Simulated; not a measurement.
Run report: Ir$_{12}$O, single-point calculation (part 1 of 2)

The run: single-point calculation of Ir$_{12}$O (slab, 13 atoms in the cell). Method and program: DFT PBE, scalar-relativistic, plane waves, PAW, PAW set soft_1, spin-polarised.

The structure derives from an entry of the Crystallography Open Database. Figures and captions count atoms from 1; the log counts them from 0 in places.

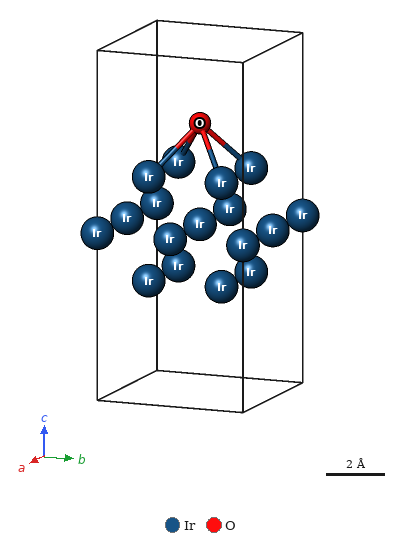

Figure 1. The input geometry (ball-and-stick view of the cell of the calculation, with the vacuum cut short, seen slightly off an axis).

The input:
```yaml
crystal:
  lattice:
    - [5.4735201746, 0.0, 0.0]
    - [0.0, 5.4735201746, 0.0]
    - [0.0, 0.0, 20.6883372927]
  atoms:
    - { symbol: Ir, position: [0.25, 0.25, 0.193345649] }
    - { symbol: Ir, position: [0.25, 0.75, 0.193345649] }
    - { symbol: Ir, position: [0.75, 0.25, 0.193345649] }
    - { symbol: Ir, position: [0.75, 0.75, 0.193345649] }
    - { symbol: Ir, position: [0.0, 0.0, 0.2824837994] }
    - { symbol: Ir, position: [0.0, 0.5, 0.2824837994] }
    - { symbol: Ir, position: [0.5, 0.0, 0.2824837994] }
    - { symbol: Ir, position: [0.5, 0.5, 0.2824837994] }
    - { symbol: Ir, position: [0.25, 0.25, 0.3716266408] }
    - { symbol: Ir, position: [0.25, 0.75, 0.3716266408] }
    - { symbol: Ir, position: [0.75, 0.25, 0.3716266408] }
    - { symbol: Ir, position: [0.75, 0.75, 0.3716266408] }
    - { symbol: O, position: [0.5, 0.5, 0.4562153623], spin: 2.0 }
basis:
  ecutwfc: 420
kpoints:
  mp_grid: { grid: [5, 5, 1] }
hamiltonian:
  xc: pbe
  pseudopotentials: { kind: paw, paw: { folder: soft_1 } }
scf:
  occupations: { method: gaussian, width: 0.1 }
output:
  forces: true
  eigenvalues: true
  populations: true
magnetization:
  spin_polarized: true
efield:
  axis: 3
  dipole_correction: true
  ramp_width: 0.04
```

Run on 4 threads of Arm Neoverse N1, 98 GiB of memory available, shared host.

Launch command:
```bash
dft run input.yaml --threads 4 --pin off --max-ram 12288MiB --backend cpu --events-out ev --progress --plain --runs-dir out
```

Output:
```
Engine: dft, aarch64-unknown-linux-gnu
Pseudopotentials: kind: paw
Pseudopotential: Ir, paw, valence charge 17, recommended cutoff 420 eV (normal), [file]
Pseudopotential: O, paw, valence charge 6, recommended cutoff 420 eV (normal), [file]
Functional definition: PBE
  parameter kappa = 0.804
  parameter beta = 0.06672455060314922
  exchange = pbe_x(kappa = kappa, mu = beta*pi^2/3)
  correlation = pbe_c(beta = beta)
Crystal: 13 atoms, lattice volume = 619.811 Å³
Basis set: ecut = 420 eV, 12025 PW (Γ), exchange–correlation on 80×80×288 points (8 copies of the dense FFT grid, shifted against one another)
Bands: 128, of which v1, the nominal top of the filled ones, is band 105 counted from 1 (104 counted from 0)
Symmetry: 8 space group operations
k-points: 6 of 25
Non-local potential: Ir, projectors of the file, l = 0: 3, l = 1: 2, l = 2: 2, l = 3: 1
Non-local potential: O, projectors of the file, l = 0: 2, l = 1: 2, l = 2: 1
PAW form: soft (Blöchl's): semilocal exchange-correlation on the pseudo side does not see the compensation charge
PAW one-centre angular grid: Ir, 590 points (default); XC on 64 Gauss nodes
PAW one-centre angular grid: O, 110 points (default); XC on 64 Gauss nodes
Initial density: superposition of atomic densities (neutral atoms: chi_scale 0, normalization atom)
Starting moments: Σ|m| = 2 μB on 1 of 13 sites
Initial wavefunctions: pseudopotential atomic-orbital guess
Functional: x = pbe(κ = 0.804, μ = 0.2195149727645171), c = pbe(β = 0.06672455060314922)
SCF iter   1: F=—  HF=-143798.515461 eV  |F-HF|=—  |Δ(HF+E_count)|=         —  Δρ=2.66e-2 (↑2.07e-2 ↓2.66e-2)  dr2=8.25e0  dr2_m=2.00e0  M=0.209 μB ∫|m|=0.692 μB  β_m=0.33  ethr=3.10e-3  p=-0.000 e·Å  D=-2.59e-8 V/Å  ΔV_dip=0.00 eV  dr2_dipole=4.48e-3  V_vac-E_F(+/−)=6.60/6.60 eV  ⟨swp⟩=10.0  Hψ=7147  notcnv=0  defer=15
Mixer restart at iter 1: flushing history
efield: sawtooth ramp at fractional position 0.8048 (placed from the atoms, in the widest stretch of the axis that holds none; the zero of the levels goes with the place), width 0.0400; the density the first Hamiltonian is built on has a dipole p = -0.000 e·Å; the dipole correction subtracts the counter field D = -2.59e-8 V/Å, which shifts the + side's vacuum level by +0.00 eV against the − side's; the planar-averaged density in the ramp window peaks in size at 9.1e-7 e/Å³
preconditioner: auto → LDOS  [metal: Δε(μ)=0.053 eV  Ē_g=6.445 eV  σ=0.100 eV  W_gap=0.28  n_scr=110 (ndim 8)  ℏωp=15.9 eV  f_vac=0.624  D(μ)=9.49/eV (n_scr^D=50)]
spin=Collinear: LDOS preconditioning applied to the charge; magnetization (m = ρ↑ − ρ↓) channel mixes plain (no charge-response kernel on spin).
SCF iter   2: F=—  HF=-143796.980913 eV  |F-HF|=—  |Δ(HF+E_count)|=    1.53e0  Δρ=1.74e-2 (↑1.44e-2 ↓1.74e-2)  dr2=1.52e0  dr2_m=1.12e0  M=0.143 μB ∫|m|=0.559 μB  β_m=0.44  ethr=3.10e-3  p=-0.072 e·Å  D=-2.10e-2 V/Å  ΔV_dip=0.43 eV  dr2_dipole=2.28e-3  V_vac-E_F(+/−)=6.41/5.98 eV  ⟨swp⟩=2.0  Hψ=2549  notcnv=0  defer=147
density mixer auto → msr1: a metal under ldos (density of states about μ 2.04 of a free-electron gas's, 110 screened modes)
SCF iter   3: F=—  HF=-143796.648096 eV  |F-HF|=—  |Δ(HF+E_count)|=   3.33e-1  Δρ=7.28e-3 (↑7.28e-3 ↓7.22e-3)  dr2=1.32e-1  dr2_m=2.62e-1  M=0.071 μB ∫|m|=0.370 μB  β_m=0.61  ethr=7.23e-4  p=-0.152 e·Å  D=-4.43e-2 V/Å  ΔV_dip=0.92 eV  dr2_dipole=9.88e-7  V_vac-E_F(+/−)=6.44/5.52 eV  ⟨swp⟩=2.5  Hψ=2410  notcnv=0  defer=147
SCF iter   4: F=—  HF=-143796.579738 eV  |F-HF|=—  |Δ(HF+E_count)|=   6.84e-2  Δρ=1.39e-3 (↑1.39e-3 ↓1.36e-3)  dr2=1.41e-2  dr2_m=9.35e-3  M=0.015 μB ∫|m|=0.172 μB  β_m=0.69  ethr=6.31e-5  p=-0.211 e·Å  D=-6.16e-2 V/Å  ΔV_dip=1.28 eV  dr2_dipole=2.62e-3  V_vac-E_F(+/−)=6.57/5.29 eV  ⟨swp⟩=3.1  Hψ=3004  notcnv=0  defer=147
SCF iter   5: F=—  HF=-143796.580503 eV  |F-HF|=—  |Δ(HF+E_count)|=   7.65e-4  Δρ=6.01e-4 (↑4.54e-4 ↓6.01e-4)  dr2=1.35e-3  dr2_m=1.32e-3  M=0.007 μB ∫|m|=0.103 μB  β_m=0.82  ethr=6.71e-6  p=-0.214 e·Å  D=-6.25e-2 V/Å  ΔV_dip=1.29 eV  dr2_dipole=1.25e-5  V_vac-E_F(+/−)=6.59/5.30 eV  ⟨swp⟩=2.5  Hψ=2233  notcnv=0  defer=147
SCF iter   6: F=—  HF=-143796.581043 eV  |F-HF|=—  |Δ(HF+E_count)|=   5.40e-4  Δρ=2.50e-4 (↑2.50e-4 ↓2.28e-4)  dr2=4.31e-4  dr2_m=2.78e-4  M=0.004 μB ∫|m|=0.057 μB  β_m=0.89  ethr=6.45e-7  p=-0.211 e·Å  D=-6.17e-2 V/Å  ΔV_dip=1.28 eV  dr2_dipole=7.21e-5  V_vac-E_F(+/−)=6.59/5.31 eV  ⟨swp⟩=3.1  Hψ=2866  notcnv=0  defer=147
SCF iter   7: F=—  HF=-143796.581158 eV  |F-HF|=—  |Δ(HF+E_count)|=   1.16e-4  Δρ=1.08e-4 (↑1.08e-4 ↓1.05e-4)  dr2=3.33e-4  dr2_m=3.86e-5  M=0.002 μB ∫|m|=0.026 μB  β_m=0.75  ethr=2.05e-7  p=-0.209 e·Å  D=-6.11e-2 V/Å  ΔV_dip=1.26 eV  dr2_dipole=8.52e-6  V_vac-E_F(+/−)=6.58/5.32 eV  ⟨swp⟩=3.2  Hψ=2803  notcnv=0  defer=147
SCF iter   8: F=—  HF=-143796.581096 eV  |F-HF|=—  |Δ(HF+E_count)|=   6.23e-5  Δρ=4.74e-5 (↑4.49e-5 ↓4.74e-5)  dr2=3.23e-5  dr2_m=8.74e-6  M=0.001 μB ∫|m|=0.016 μB  β_m=0.82  ethr=1.59e-7  p=-0.209 e·Å  D=-6.10e-2 V/Å  ΔV_dip=1.26 eV  dr2_dipole=8.98e-7  V_vac-E_F(+/−)=6.58/5.32 eV  ⟨swp⟩=2.2  Hψ=2379  notcnv=0  defer=147
SCF iter   9: F=—  HF=-143796.581116 eV  |F-HF|=—  |Δ(HF+E_count)|=   2.03e-5  Δρ=2.15e-5 (↑2.15e-5 ↓1.67e-5)  dr2=4.21e-6  dr2_m=1.36e-6  M=0.001 μB ∫|m|=0.007 μB  β_m=0.81  ethr=1.54e-8  p=-0.208 e·Å  D=-6.09e-2 V/Å  ΔV_dip=1.26 eV  dr2_dipole=8.74e-8  V_vac-E_F(+/−)=6.58/5.32 eV  ⟨swp⟩=3.1  Hψ=2850  notcnv=0  defer=147
SCF iter  10: F=—  HF=-143796.581119 eV  |F-HF|=—  |Δ(HF+E_count)|=   2.22e-6  Δρ=8.19e-6 (↑7.53e-6 ↓8.19e-6)  dr2=7.14e-7  dr2_m=2.50e-7  M=0.000 μB ∫|m|=0.004 μB  β_m=0.81  ethr=2.00e-9  p=-0.208 e·Å  D=-6.08e-2 V/Å  ΔV_dip=1.26 eV  dr2_dipole=6.69e-9  V_vac-E_F(+/−)=6.58/5.32 eV  ⟨swp⟩=3.2  Hψ=3086  notcnv=0  defer=147
SCF iter  11: F=—  HF=-143796.581119 eV  |F-HF|=—  |Δ(HF+E_count)|=   3.72e-7  Δρ=4.61e-6 (↑4.61e-6 ↓3.08e-6)  dr2=1.61e-7  dr2_m=6.59e-8  M=0.000 μB ∫|m|=0.002 μB  β_m=0.81  ethr=3.40e-10  p=-0.208 e·Å  D=-6.08e-2 V/Å  ΔV_dip=1.26 eV  dr2_dipole=1.64e-9  V_vac-E_F(+/−)=6.58/5.33 eV  ⟨swp⟩=2.6  Hψ=2753  notcnv=0  defer=147
SCF iter  12: F=—  HF=-143796.581119 eV  |F-HF|=—  |Δ(HF+E_count)|=   1.03e-7  Δρ=2.36e-6 (↑2.36e-6 ↓2.31e-6)  dr2=5.63e-8  dr2_m=2.62e-8  M=0.000 μB ∫|m|=0.001 μB  β_m=0.85  ethr=7.68e-11  p=-0.208 e·Å  D=-6.08e-2 V/Å  ΔV_dip=1.26 eV  dr2_dipole=1.25e-10  V_vac-E_F(+/−)=6.58/5.33 eV  ⟨swp⟩=2.8  Hψ=2948  notcnv=0  defer=147
SCF iter  13: F=—  HF=-143796.581119 eV  |F-HF|=—  |Δ(HF+E_count)|=   6.03e-8  Δρ=1.32e-6 (↑1.30e-6 ↓1.32e-6)  dr2=3.02e-8  dr2_m=7.31e-9  M=0.000 μB ∫|m|=0.001 μB  β_m=0.80  ethr=2.68e-11  p=-0.208 e·Å  D=-6.08e-2 V/Å  ΔV_dip=1.26 eV  dr2_dipole=4.51e-10  V_vac-E_F(+/−)=6.58/5.33 eV  ⟨swp⟩=3.2  Hψ=3109  notcnv=0  defer=147
SCF iter  14: F=—  HF=-143796.581119 eV  |F-HF|=—  |Δ(HF+E_count)|=   2.24e-8  Δρ=6.34e-7 (↑6.34e-7 ↓6.15e-7)  dr2=1.80e-9  dr2_m=1.91e-9  M=0.000 μB ∫|m|=0.000 μB  β_m=0.90  ethr=1.44e-11  p=-0.208 e·Å  D=-6.08e-2 V/Å  ΔV_dip=1.26 eV  dr2_dipole=5.10e-11  V_vac-E_F(+/−)=6.58/5.33 eV  ⟨swp⟩=2.6  Hψ=2532  notcnv=0  defer=147
SCF iter  15: F=—  HF=-143796.581119 eV  |F-HF|=—  |Δ(HF+E_count)|=   8.27e-9  Δρ=3.24e-7 (↑2.56e-7 ↓3.24e-7)  dr2=1.61e-9  dr2_m=2.44e-10  M=0.000 μB ∫|m|=0.000 μB  β_m=0.91  ethr=1.00e-12  p=-0.208 e·Å  D=-6.08e-2 V/Å  ΔV_dip=1.26 eV  dr2_dipole=1.72e-10  V_vac-E_F(+/−)=6.58/5.33 eV  ⟨swp⟩=17.3  Hψ=7734  notcnv=0
SCF iter  16: F=-143796.581119 eV  HF=-143796.581119 eV  |F-HF|=1.75e-10  |Δ(HF+E_count)|=   1.63e-9  Δρ=1.50e-7 (↑1.50e-7 ↓1.15e-7)  dr2=5.12e-10  dr2_m=4.12e-11  M=0.000 μB ∫|m|=0.000 μB  ethr=1.00e-12  p=-0.208 e·Å  D=-6.08e-2 V/Å  ΔV_dip=1.26 eV  dr2_dipole=1.47e-12  V_vac-E_F(+/−)=6.58/5.33 eV  ⟨swp⟩=4.7  Hψ=3104  notcnv=0
SCF 1 converged in 16 iterations: F = -143796.581119 eV  dr2 = 5.12e-10
  greatest PAW one-centre occupation: 1.000 electrons in one spin orbital (limit 2), on the Ir atom at site 4 (counted from 0), in its partial waves of l = 0
```

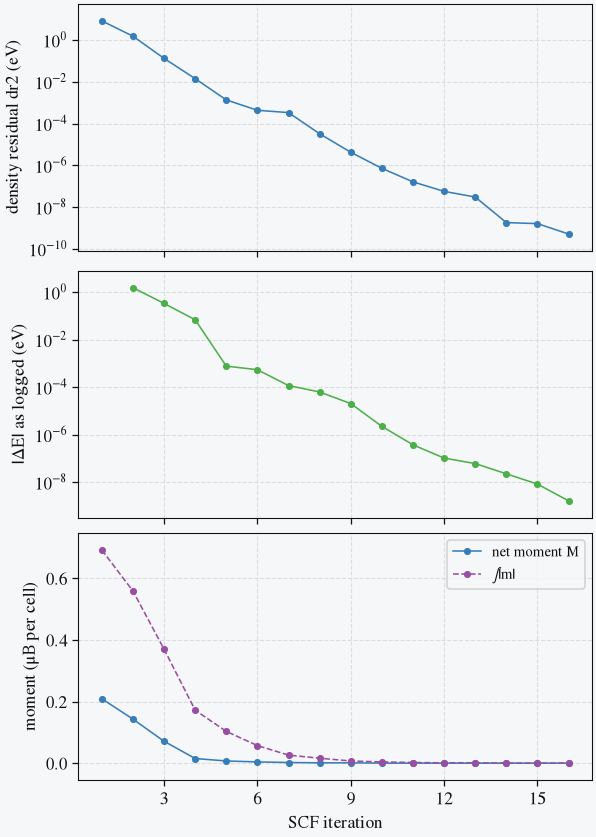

Figure 2. Convergence of the self-consistent field: density residual dr2, size of the energy change and magnetic moment against the SCF iteration. The residual falls at every step. The net moment goes from 0.2 to 0.0 μB per cell, and ∫|m| falls to zero.

```
WARN: the starting moments were not kept: the SCF closed with an absolute magnetisation of 4.0e-5 μB, where they sum to 2 μB in size (1 site). That is at most 0.1 of that sum. Measured as dr2_m measures the in/out step, that magnetisation stands 8.4e-11 eV from none, at or under the dr2_threshold of 1.0e-7 eV: it is no larger than a step whose dr2_m would equal this threshold. The system may hold no moment; this SCF shows only that its start led to no more than that. To try another start: raise the starting moments (crystal.atoms[].spin, magnetization.per_species, magnetization.initial_magnetization, or on a non-collinear deck that types none of these the spinor_matrix: blocks that start its atoms; where the total moment is fixed, keep their sum and leave initial_magnetization as it is; typed ones take the place of any that the run laid by itself, positive ones on a crystal's lanthanoids without a Hubbard term where scf.initial_density.shell_occupations: [] is typed) or, if the notice of its spin-set hold's release reads "site moments contracting" or "site moments show no strong build", lengthen the hold (scf.mixing.spin_hold: { on: { confirm: 4 } }). Each may lead to a state that holds a moment. A second SCF, from the converged charge density, with the starting moments and any scf.initial_density.shell_occupations laid on it anew, would have followed, and was not run: the deck does not ask for one (magnetization.retry_lost_moments is false, the default). To let it run, set magnetization.retry_lost_moments: true and run the deck again, where that key's refused combinations let it; where memory then withholds it, that run's warning says so.
SCF converged after 16 iterations
Magnetization: 0.0000 μB (105.0000 up, 105.0000 down)
Absolute magnetization: 0.0000 μB (∫|ρ↑−ρ↓|, with the PAW one-centre terms)
Spin contamination: 0.0000 ħ² per cell (⟨S²⟩ above its minimum at these occupations)
Per-site moments (μB) at R_I (Å): [(-3.004405900690216e-6, 1.1026725221972054), (-3.0044059006902114e-6, 1.1026725221972054), (-3.0044059006902118e-6, 1.1026725221972054), (-3.0044059006902126e-6, 1.1026725221972054), (1.1580704216103477e-6, 1.1026725221972054), (1.8414687050534498e-6, 1.1026725221972054), (1.841468704950896e-6, 1.1026725221972054), (2.149808500569895e-6, 1.1026725221972054), (2.9337782773910404e-6, 1.0762557328269924), (2.9337782773910404e-6, 1.0762557328269922), (2.933778277391038e-6, 1.0762557328269922), (2.9337782773910345e-6, 1.0762557328269922), (4.818630879626565e-6, 1.0762557328269922)]
Free energy (F): -143796.581119 eV
Harris-Foulkes:  -143796.581119 eV  (|F-HF|=1.75e-10)
Internal energy: -143796.526632 eV  (E = F + TS)
E sigma→0 (E₀):  -143796.553876 eV
Entropy (-TS):   -0.054487 eV (-4.191 meV/atom)
Fermi energy:    2.831896 eV
Dipole field:    D = -0.060815 V/Å  (p = -0.208310 e·Å, saw-weighted, corrected)
Work function:   Φ+ = 6.5833 eV   Φ− = 5.3251 eV
Levels:          The Fermi level and band energies are counted from a zero that moves with the ramp; work functions are not
--- Per-component energies (eV) ---
  E_band       = -5584.526418
  E_kinetic    = 6622.532003
  E_local      = -255977.581770  (includes V_loc(G=0)·N_el)
  E_nonlocal   = 2334.817064
  E_hartree    = 124000.807025
  E_xc         = -2816.860016
  E_vxc        = -3147.111240  (∫ρ·V_xc dr)
  E_paw        = -111343.219518  (= ΣΔE_a)
  E_vpaw       = -3408.946720  (= ΣTr[D̂ρ^β])
  E_aug_tail   = 0.004946  (compensation charges beyond the density's cutoff)
  E_efield     = 0.006334  (sawtooth field / dipole correction)
  E_vefield    = -9.850861  (∫n·V_field dr)
  E_ewald      = 93382.967301
  E_smearing   = -0.054487  (= −TS)
  E_closure    = 0.000000  (closes the sum)
  Σ components = -143796.581119   (vs F -143796.581119, Δ=0.00e0)
```

The PBE single point behind this (13 atoms in its input) took 1.7 min of wall time on 4 threads of Arm Neoverse N1. The machine was shared with other jobs. The program was a development build.
